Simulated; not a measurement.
# Single-point calculation of SnAs

The run: single-point calculation of SnAs (2 atoms in the cell). Method and program: DFT PBE, scalar-relativistic, plane waves, PAW, no spin polarisation.

The structure derives from an entry of the Crystallography Open Database.

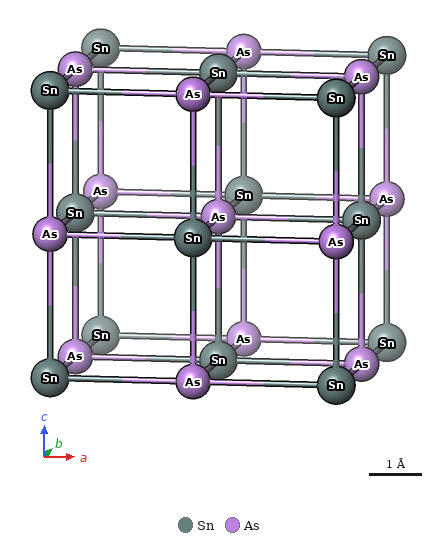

**Figure 1.** The structure (ball-and-stick view of the cell 4 times as large as that of the calculation, set on its symmetry axes, seen slightly off an axis).

### Input file
```yaml
crystal:
  lattice:
    - [0.0, 2.8404998128, 2.8404998128]
    - [2.8404998128, 0.0, 2.8404998128]
    - [2.8404998128, 2.8404998128, 0.0]
  atoms:
    - { symbol: Sn, position: [0.0, 0.0, 0.0] }
    - { symbol: As, position: [0.5, 0.5, 0.5] }
basis:
  ecutwfc: 420
  ecutrho_ratio: 4
kpoints:
  mp_grid: { grid: [10, 10, 10] }
hamiltonian:
  xc: pbe
scf:
  occupations: { method: gaussian, width: 0.05 }
output:
  forces: true
  stress: true
  eigenvalues: true
```

Command:
```bash
dft run input.yaml --threads 4 --pin off --max-ram 9216MiB --backend cpu --events-out ev --progress --plain --runs-dir out
```

### The program's output
```
Engine: dft, x86_64-unknown-linux-gnu
Pseudopotentials: kind: paw
Pseudopotential: Sn, paw, valence charge 14, recommended cutoff 420 eV (normal), Sn.paw
Pseudopotential: As, paw, valence charge 15, recommended cutoff 420 eV (normal), As.paw
Functional definition: PBE
  parameter kappa = 0.804
  parameter beta = 0.06672455060314922
  exchange = pbe_x(kappa = kappa, mu = beta*pi^2/3)
  correlation = pbe_c(beta = beta)
Crystal: 2 atoms, lattice volume = 45.837 Å³
Basis set: ecut = 420 eV, 893 PW (Γ), exchange–correlation on 54×54×54 points (8 copies of the dense FFT grid, shifted against one another)
Bands: 19, of which v1, the nominal top of the filled ones, is band 15 counted from 1 (14 counted from 0)
Symmetry: 48 space group operations
Space group: Fm-3m (ITA 225), of the structure as read, at distance tolerance 3.6e-5 Å
k-points: 47 of 1000
Non-local potential: Sn, projectors of the file, l = 0: 2, l = 1: 2, l = 2: 2, l = 3: 2
Non-local potential: As, projectors of the file, l = 0: 2, l = 1: 2, l = 2: 3, l = 3: 1
PAW form: soft (Blöchl's): semilocal exchange-correlation on the pseudo side does not see the compensation charge
PAW one-centre angular grid: Sn, 590 points (default); XC on 64 Gauss nodes
PAW one-centre angular grid: As, 590 points (default); XC on 64 Gauss nodes
Initial density: superposition of atomic densities (neutral atoms: chi_scale 0, normalization atom), corrected by the library's trained network
Initial wavefunctions: pseudopotential atomic-orbital guess
Functional: x = pbe(κ = 0.804, μ = 0.2195149727645171), c = pbe(β = 0.06672455060314922)
SCF iter   1: F=—  HF=-10880.416920 eV  |F-HF|=—  |Δ(HF+E_count)|=         —  Δρ=9.18e-4  dr2=2.19e-4  ethr=1.77e-3  ⟨swp⟩=6.0  Hψ=4345  notcnv=0
preconditioner: auto → Kerker (q_TF=auto, 2.528 Å⁻¹)  [metal: Δε(μ)=0.048 eV  Ē_g=18.529 eV  σ=0.050 eV  W_gap=0.44  n_scr=14 (ndim 8)  ℏωp=23.9 eV  f_vac=0.000  D(μ)=1.25/eV (n_scr^D=14)]
SCF iter   2: F=—  HF=-10880.416155 eV  |F-HF|=—  |Δ(HF+E_count)|=   7.65e-4  Δρ=4.22e-4  dr2=9.43e-5  ethr=7.55e-7  ⟨swp⟩=2.3  Hψ=1774  notcnv=0
SCF iter   3: F=—  HF=-10880.416176 eV  |F-HF|=—  |Δ(HF+E_count)|=   2.06e-5  Δρ=2.58e-4  dr2=3.70e-5  ethr=3.25e-7  ⟨swp⟩=2.4  Hψ=1296  notcnv=0
SCF iter   4: F=—  HF=-10880.416202 eV  |F-HF|=—  |Δ(HF+E_count)|=   2.59e-5  Δρ=1.12e-4  dr2=4.98e-6  ethr=1.27e-7  ⟨swp⟩=2.0  Hψ=1323  notcnv=0
SCF iter   5: F=—  HF=-10880.416203 eV  |F-HF|=—  |Δ(HF+E_count)|=   1.87e-6  Δρ=5.81e-5  dr2=1.03e-6  ethr=1.72e-8  ⟨swp⟩=2.0  Hψ=1558  notcnv=0
SCF iter   6: F=—  HF=-10880.416203 eV  |F-HF|=—  |Δ(HF+E_count)|=   4.51e-7  Δρ=2.22e-5  dr2=1.57e-7  ethr=3.56e-9  ⟨swp⟩=2.0  Hψ=1521  notcnv=0
SCF iter   7: F=-10880.416203 eV  HF=-10880.416203 eV  |F-HF|=4.33e-9  |Δ(HF+E_count)|=   1.69e-9  Δρ=3.90e-6  dr2=4.15e-9  ethr=3.45e-10  ⟨swp⟩=5.7  Hψ=3587  notcnv=0
SCF 1 converged in 7 iterations: F = -10880.416203 eV  dr2 = 4.15e-9
  greatest PAW one-centre occupation: 0.999 electrons in one spin orbital (limit 2), on the As atom at site 1 (counted from 0), in its partial waves of l = 2
SCF converged after 7 iterations
Free energy (F): -10880.416203 eV
Harris-Foulkes:  -10880.416203 eV  (|F-HF|=4.33e-9)
Internal energy: -10880.414649 eV  (E = F + TS)
E sigma→0 (E₀):  -10880.415426 eV
Entropy (-TS):   -0.001554 eV (-0.777 meV/atom)
Fermi energy:    11.614585 eV
--- Per-component energies (eV) ---
  E_band       = -287.958823
  E_kinetic    = 290.880816
  E_local      = -2439.600123  (includes V_loc(G=0)·N_el)
  E_nonlocal   = -702.826945
  E_hartree    = 1431.631382
  E_xc         = -462.522119
  E_vxc        = -176.338262  (∫ρ·V_xc dr)
  E_paw        = -5971.650611  (= ΣΔE_a)
  E_vpaw       = -123.338722  (= ΣTr[D̂ρ^β])
  E_aug_tail   = 0.000008  (compensation charges beyond the density's cutoff)
  E_ewald      = -3026.327057
  E_smearing   = -0.001554  (= −TS)
  E_closure    = 0.000000  (closes the sum)
  Σ components = -10880.416203   (vs F -10880.416203, Δ=0.00e0)
--- Forces (eV/Å), atoms counted from 1 ---
  atom   1  Sn     0.00000000     0.00000000     0.00000000
  atom   2  As     0.00000000    -0.00000000     0.00000000
  max |Σ_I F_I| component: 2.04e-30 eV/Å
--- Stress (GPa, compression-positive) ---
        4.833264       0.000000      -0.000000
        0.000000       4.833264      -0.000000
        0.000000       0.000000       4.833264
  P = ⅓ Tr σ = 4.8333 GPa (48.333 kbar)
--- Band table (eV; the first three rows and the last of 47) ---
  k-point 0: bands = ["-24.0536", "-24.0536", "-24.0468", "-24.0468", "-24.0468", "-10.1418", "-10.1418", "-10.1332", "-10.1332", "-10.1332", "-1.8971", "8.9677", "10.3332", "10.3332", "10.3332", "17.0536", "17.0536", "17.0536", "17.4921"]
  k-point 1: bands = ["-24.0536", "-24.0536", "-24.0467", "-24.0467", "-24.0467", "-10.1432", "-10.1432", "-10.1329", "-10.1313", "-10.1313", "-1.7744", "7.9169", "10.3462", "10.3462", "11.1417", "16.2926", "16.2926", "16.3050", "17.5417"]
  k-point 2: bands = ["-24.0534", "-24.0534", "-24.0466", "-24.0464", "-24.0464", "-10.1475", "-10.1475", "-10.1321", "-10.1255", "-10.1255", "-1.4126", "6.3349", "10.4017", "10.4017", "11.9591", "15.0679", "15.0679", "15.3648", "17.7285"]
  k-point 46: bands = ["-24.0538", "-24.0528", "-24.0465", "-24.0458", "-24.0450", "-10.1827", "-10.1402", "-10.1309", "-10.1157", "-10.0980", "1.0260", "4.4440", "6.1588", "6.8995", "11.5713", "14.6059", "16.4751", "18.4990", "20.0258"]
```

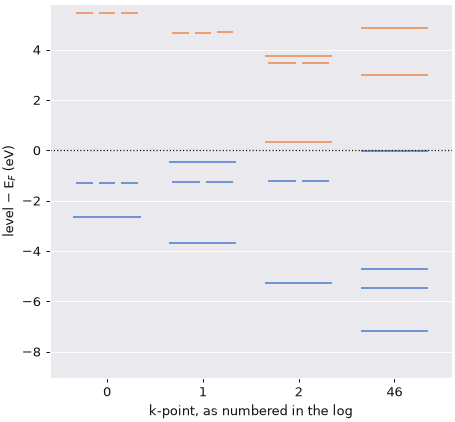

**Figure 2.** Kohn–Sham levels near the Fermi level (dotted) at the few k-points that the log prints; levels within 0.02 eV of each other stand side by side. The system is metallic on the full mesh.

### Key numbers

| quantity | value |
| --- | --- |
| outcome | converged |
| space group (tolerance 0.01 Å) | Fm-3m (225) |
| electrons treated | 29 |
| free energy | −10880.4162 eV |
| Fermi energy | 11.615 eV |
| gap on the k-point mesh | none (metallic) |
| pressure | 4.83 GPa |
| largest force (length of the vector) | under 0.001 eV/Å |
| hardware | 4 threads of AMD EPYC (Zen 3), 32 GiB of memory available, shared host |
| wall time | 0.77 s (CPU time 2.4 s) |
| peak memory | 0.42 GiB |
